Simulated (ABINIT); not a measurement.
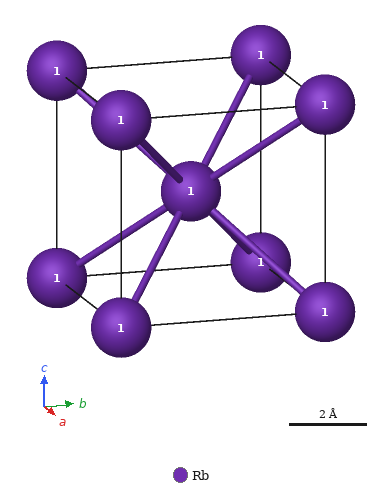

The structure as given in the input (ball-and-stick view of the cell 2 times as large as that of the calculation, set on its symmetry axes, seen slightly off an axis; atoms are numbered from 1 in the order of the input). An atom can appear more than once, as a periodic image. Near neighbours in the periodic cell (some may lie outside the picture): Rb has 8 Rb at 4.85 Å.

**Run report: Rb, optical-spectrum calculation (part 1 of 2)**

- system: Rb (1 atom in the cell)
- method: Kohn-Sham DFT of a periodic cell, PBE, PseudoDojo NC SR PBE v0.4.1 standard, no spin polarisation (ABINIT 10.8.3)

The structure derives from an entry of the Crystallography Open Database.

Input:
```
# Datasets
ndtset 3

# Pseudopotentials
pp_dirpath "./"
pseudos "Rb.upf"

# Structure
acell 3*1.0 Angstrom
rprim
    -2.8025000000     2.8025000000     2.8025000000
     2.8025000000    -2.8025000000     2.8025000000
     2.8025000000     2.8025000000    -2.8025000000
ntypat 1
znucl 37
natom 1
typat 1
xred
            0.0            0.0            0.0

# Plane-wave basis
ecut 18.0

# k points
ngkpt 10 10 10
nshiftk 2
shiftk
     0.2500000000     0.2500000000     0.2500000000
    -0.2500000000    -0.2500000000    -0.2500000000
istwfk *1

# Exchange and correlation
ixc 11

# Bands and occupations
occopt 6
tsmear 0.1 eV

# SCF cycle
nstep 80

# Output
iomode 3
prteig 0
prtebands 0

# Dataset 1: ground state
nband1 9
tolvrs1 1.0e-12
prtden1 1
prtwf1 0
kptopt1 1

# Dataset 2: empty bands at fixed density
iscf2 -3
getden2 1
nband2 16
nbdbuf2 4
tolwfr2 1.0e-12
nstep2 120
prtden2 0
kptopt2 1

# Dataset 3: wave functions and velocity matrix elements in the full zone
optdriver3 8
wfk_task3 "wfk_optics_fullbz"
getwfk3 2
nband3 12
kptopt3 1
prtevk3 1
inclvkb3 2
```

File optic.abi:
```
&FILES
 ddkfile_1 = 'runo_DS3_1_EVK.nc',
 ddkfile_2 = 'runo_DS3_2_EVK.nc',
 ddkfile_3 = 'runo_DS3_3_EVK.nc',
 wfkfile = 'runo_DS3_WFK.nc'
/
&PARAMETERS
 broadening = 0.005512,
 domega = 0.002,
 maxomega = 0.8,
 scissor = 0.000000,
 tolerance = 0.002
/
&COMPUTATIONS
 num_lin_comp = 1,
 lin_comp = 11,
 num_nonlin_comp = 0
/
```

Machine: 1 thread of Intel Xeon @ 2.50GHz (Skylake/Cascade Lake), 16 GiB of memory available, shared host.

Launch command:
```bash
abinit run.abi > log 2>&1
optic optic.abi > optic.log 2>&1
```

The program's output:
```
.Version 10.8.3 of ABINIT
 DATASET    1 : space group Im -3 m (#229); Bravais cI (body-center cubic)
================================================================================
 Values of the parameters that define the memory need for DATASET  1.
     intxc =       0    ionmov =       0      iscf =       7    lmnmax =       6
     lnmax =       6     mgfft =      36  mpssoang =       3    mqgrid =    3001
     natom =       1  nloc_mem =       1    nspden =       1   nspinor =       1
    nsppol =       1      nsym =      48    n1xccc =    2501    ntypat =       1
    occopt =       6   xclevel =       2
       mpw =        2190          nfft =       46656          nkpt =          70
================================================================================
================================================================================

 DATASET    2 : space group Im -3 m (#229); Bravais cI (body-center cubic)
================================================================================
 Values of the parameters that define the memory need for DATASET  2.
     intxc =       0    ionmov =       0      iscf =      -3    lmnmax =       6
     lnmax =       6     mgfft =      36  mpssoang =       3    mqgrid =    3001
     natom =       1  nloc_mem =       1    nspden =       1   nspinor =       1
    nsppol =       1      nsym =      48    n1xccc =    2501    ntypat =       1
    occopt =       6   xclevel =       2
       mpw =        2190          nfft =       46656          nkpt =          70
================================================================================
================================================================================

 DATASET    3 : space group Im -3 m (#229); Bravais cI (body-center cubic)
================================================================================
 Values of the parameters that define the memory need for DATASET  3.
     intxc =       0    ionmov =       0      iscf =       7    lmnmax =       6
     lnmax =       6     mgfft =      36  mpssoang =       3    mqgrid =    3001
     natom =       1  nloc_mem =       1    nspden =       1   nspinor =       1
    nsppol =       1      nsym =      48    n1xccc =    2501    ntypat =       1
    occopt =       6   xclevel =       2
       mpw =        2190          nfft =       46656          nkpt =          70
================================================================================
================================================================================

--------------------------------------------------------------------------------
------------- Echo of variables that govern the present computation ------------
--------------------------------------------------------------------------------
 -outvars: echo values of preprocessed input variables --------
            acell      1.8897261259E+00  1.8897261259E+00  1.8897261259E+00 Bohr
              amu      8.54678000E+01
             ecut      1.80000000E+01 Hartree
           getden1          0
           getden2          1
           getden3          0
           getwfk1          0
           getwfk2          0
           getwfk3          2
             iscf1          7
             iscf2         -3
             iscf3          7
              ixc          11
           jdtset        1    2    3
                       outvar_i_n : Printing only first  50 k-points.
         kptrlatt       10    0   10      0   10   10    -10  -10    0
          kptrlen      1.05919149E+02
            natom           1
            nband1          9
            nband2         16
            nband3         12
           nbdbuf1          0
           nbdbuf2          4
           nbdbuf3          0
           ndtset           3
            ngfft          36      36      36
             nkpt          70
            nstep1         80
            nstep2        120
            nstep3         80
             nsym          48
           ntypat           1
                       prtocc : prtvol=0, do not print more k-points.
                       prtocc : prtvol=0, do not print more k-points.
                       prtocc : prtvol=0, do not print more k-points.
           occopt           6
        optdriver1          0
        optdriver2          0
        optdriver3          8
           prtden1          1
           prtden2          0
           prtden3          1
        prtebands           0
           prteig           0
           prtevk1          0
           prtevk2          0
           prtevk3          1
            prtwf1          0
            prtwf2          1
            prtwf3          1
            rprim     -2.8025000000E+00  2.8025000000E+00  2.8025000000E+00
                       2.8025000000E+00 -2.8025000000E+00  2.8025000000E+00
                       2.8025000000E+00  2.8025000000E+00 -2.8025000000E+00
           shiftk      5.00000000E-01  5.00000000E-01 -5.00000000E-01
          spgroup         229
           tolvrs1     1.00000000E-12
           tolvrs2     0.00000000E+00
           tolvrs3     0.00000000E+00
           tolwfr1     0.00000000E+00
           tolwfr2     1.00000000E-12
           tolwfr3     0.00000000E+00
           tsmear      3.67493222E-03 Hartree
            typat      1
         wfk_task1          0
         wfk_task2          0
         wfk_task3          7
                       outvars : Printing only first  50 k-points.
            znucl       37.00000

================================================================================

 chkinp: Checking input parameters for consistency, jdtset=   1.

 chkinp: Checking input parameters for consistency, jdtset=   2.

 chkinp: Checking input parameters for consistency, jdtset=   3.

================================================================================
== DATASET  1 ==================================================================

--- !DatasetInfo
iteration_state: {dtset: 1, }
dimensions: {natom: 1, nkpt: 70, mband: 9, nsppol: 1, nspinor: 1, nspden: 1, mpw: 2190, }
cutoff_energies: {ecut:  18.0, pawecutdg:  -1.0, }
electrons: {nelect:   9.00000000E+00, charge:   0.00000000E+00, occopt:   6.00000000E+00, tsmear:   3.67493222E-03, }
meta: {optdriver: 0, ionmov: 0, optcell: 0, iscf: 7, paral_kgb: 0, }
...

 Exchange-correlation functional for the present dataset will be:
  GGA: Perdew-Burke-Ernzerhof functional - ixc=11
  J.P.Perdew, K.Burke, M.Ernzerhof, PRL 77, 3865 (1996)

 Real(R)+Recip(G) space primitive vectors, cartesian coordinates (Bohr,Bohr^-1):
 R(1)= -5.2959575  5.2959575  5.2959575  G(1)=  0.0000000  0.0944116  0.0944116
 R(2)=  5.2959575 -5.2959575  5.2959575  G(2)=  0.0944116  0.0000000  0.0944116
 R(3)=  5.2959575  5.2959575 -5.2959575  G(3)=  0.0944116  0.0944116  0.0000000
 Unit cell volume ucvol=  5.9414638E+02 bohr^3
 Angles (23,13,12)=  1.09471221E+02  1.09471221E+02  1.09471221E+02 degrees

 getcut: wavevector=  0.0000  0.0000  0.0000  ngfft=  36  36  36
         ecut(hartree)=     18.000   => boxcut(ratio)=   2.05493

--- Pseudopotential description ------------------------------------------------
- pspini: atom type   1  psp file is ./Rb.upf
  37.00000   9.00000  171031                  znucl, zion, pspdat
12 -101130 2 -1 2308                          pspcod,pspxc,lmax,lloc,mmax
     nproj     2     2     2

   3.10092379E+02                                ecore*ucvol(ha*bohr**3)
--------------------------------------------------------------------------------

================================================================================

--- !BeginCycle
iteration_state: {dtset: 1, }
solver: {iscf: 7, nstep: 80, nline: 4, wfoptalg: 0, }
tolerances: {tolvrs: 1.00E-12, }
...

     iter   Etot(hartree)      deltaE(h)  residm     vres2
 ETOT  1  -27.071055068519    -2.707E+01 2.478E-02 9.180E-01
 ETOT  2  -27.074962067202    -3.907E-03 1.938E-03 3.618E-02
 ETOT  3  -27.074966577388    -4.510E-06 5.491E-04 2.448E-03
 ETOT  4  -27.074966727311    -1.499E-07 4.649E-04 3.715E-04
 ETOT  5  -27.074966742761    -1.545E-08 4.300E-04 5.069E-05
 ETOT  6  -27.074966746264    -3.503E-09 4.523E-04 1.788E-07
 ETOT  7  -27.074966746286    -2.234E-11 2.210E-04 5.677E-10
 ETOT  8  -27.074966746287    -2.345E-13 3.092E-04 1.404E-11
 ETOT  9  -27.074966746287    -6.146E-13 1.130E-04 9.553E-14

 At SCF step    9       vres2   =  9.55E-14 < tolvrs=  1.00E-12 =>converged.

 Cartesian components of stress tensor (hartree/bohr^3)
  sigma(1 1)=  1.23958667E-05  sigma(3 2)=  0.00000000E+00
  sigma(2 2)=  1.23958667E-05  sigma(3 1)=  0.00000000E+00
  sigma(3 3)=  1.23958667E-05  sigma(2 1)=  0.00000000E+00
```
